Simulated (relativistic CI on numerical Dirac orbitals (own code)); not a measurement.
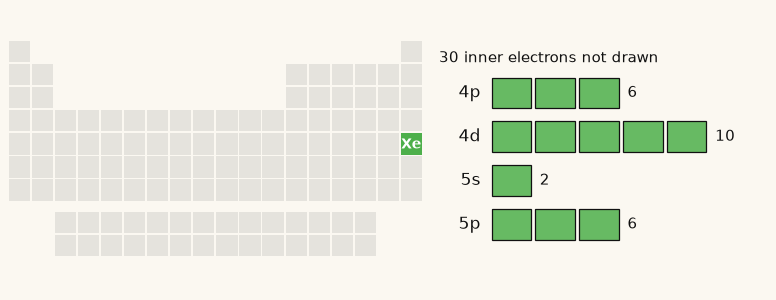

**Figure 1.** Left, the place of xenon in the periodic table; right, the outer shells of the leading configuration of the lowest level: a box for each of the 2l + 1 orbitals, shaded by the share of the shell that is filled, with the electron count at the right.

**Xe: relativistic CI calculation**

- system: Xe.
- method: Dirac-Coulomb-Breit CI, KLI orbitals optimised for each configuration, model QED (radiative potential, 1s self-energy scaled to tabulated hydrogen-like ionisation energies), valence Slater integrals scaled by 0.85, self-excluded LDA correlation energy added to each configuration (relativistic CI on numerical Dirac orbitals, in-house)

### Input file
```
atom Xe  Z=54  charge=0  electrons=54
nucleus A=132  rms_radius_fm=4.7859
hamiltonian dirac-coulomb  breit=on  qed=on  c_scale=1
orbitals kli  potential=per-configuration
slater_scale 0.85
correlation lda-sx
mixing on
configurations
  [Kr] 4d10 5s2 5p6
  [Kr] 4d10 5s2 5p5 6s
  [Kr] 4d10 5s2 5p5 6p
  [Kr] 4d10 5s2 5p5 5d
  [Kr] 4d10 5s2 5p5 7s
  [Kr] 4d10 5s2 5p5 7p
  [Kr] 4d10 5s2 5p5 6d
  [Kr] 4d10 5s2 5p5 8s
  [Kr] 4d10 4f 5s2 5p5
  [Kr] 4d10 5s2 5p5 8p
  [Kr] 4d10 5s2 5p5 7d
  [Kr] 4d10 5s2 5p5 5f
  [Kr] 4d10 5s2 5p5 5g
  [Kr] 4d10 5s2 5p5 8d
end
```

The run was one of a batch that the task file lists, launched with:
```bash
python <driver script> task.json out
```

The program writes its results to a structured record and prints no log; tables and figures of this report are taken from that record.

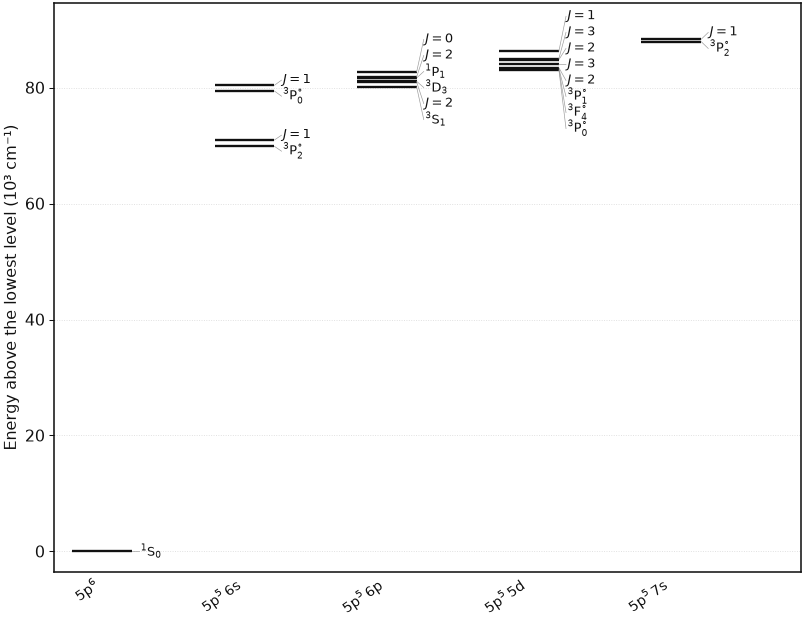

**Figure 2.** Level diagram of Xe I (neutral xenon). The lowest level is 5p⁶ ¹S₀. The first excited level, 5p⁵ 6s ³P°₂, lies at 69,900 cm⁻¹. It is also the lowest level of opposite parity. The levels are in intermediate coupling, nearer jj (mean leading weight 68 % in LS and 84 % in jj).

| Configuration | Level | E (cm⁻¹) | LS purity (%) |
| --- | --- | --- | --- |
| 5p⁶ | ¹S₀ | 0 | 100 |
| 5p⁵ 6s | ³P°₂ | 69,880 | 98 |
| 5p⁵ 6s | [(5p₃/₂)³ 6s] J = 1 | 70,970 | 58 |
| 5p⁵ 6s | ³P°₀ | 79,420 | 63 |
| 5p⁵ 6p | ³S₁ | 80,130 | 74 |
| 5p⁵ 6s | [5p₁/₂ 6s] J = 1 | 80,410 | 37 |
| 5p⁵ 6p | [(5p₃/₂)³ 6p₁/₂] J = 2 | 80,970 | 50 |
| 5p⁵ 6p | ³D₃ | 81,090 | 100 |
| 5p⁵ 6p | ¹P₁ | 81,680 | 58 |
| 5p⁵ 6p | [(5p₃/₂)³ 6p₃/₂] J = 2 | 81,860 | 76 |
| 5p⁵ 6p | [(5p₃/₂)³ 6p₃/₂] J = 0 | 82,730 | 60 |
| 5p⁵ 5d | ³P°₀ | 83,080 | 63 |
| 5p⁵ 5d | ³F°₄ | 83,210 | 98 |
| 5p⁵ 5d | ³P°₁ | 83,270 | 61 |
| 5p⁵ 5d | [(5p₃/₂)³ 5d₅/₂] J = 2 | 83,430 | 62 |
| 5p⁵ 5d | [(5p₃/₂)³ 5d₃/₂] J = 3 | 84,040 | 62 |
| 5p⁵ 5d | [(5p₃/₂)³ 5d₃/₂] J = 2 | 84,840 | 41 |
| 5p⁵ 5d | [(5p₃/₂)³ 5d₅/₂] J = 3 | 85,030 | 65 |

### Key numbers

- outcome: converged
- lowest level: 5p⁶ ¹S₀
- first excited level: 5p⁵ 6s ³P°₂, 69,883 cm⁻¹
- ionisation energy: 12.467 eV
- levels computed: 127
- SCF iterations: 162
- hardware: 1 thread of AMD EPYC (Zen 5), 192 GiB of memory available, shared host
- wall time: 1.5 s

### Remarks

Limits: near-neutral ion: configurations can be misplaced by up to about 10000 cm⁻¹, over 20000 where the f count changes; rates and lifetimes follow the computed energies and can be off by orders of magnitude; the fine structure of a weakly bound d or f electron outside closed shells is too small or inverted; only a limited list of configurations is included, so lower levels can be missing.
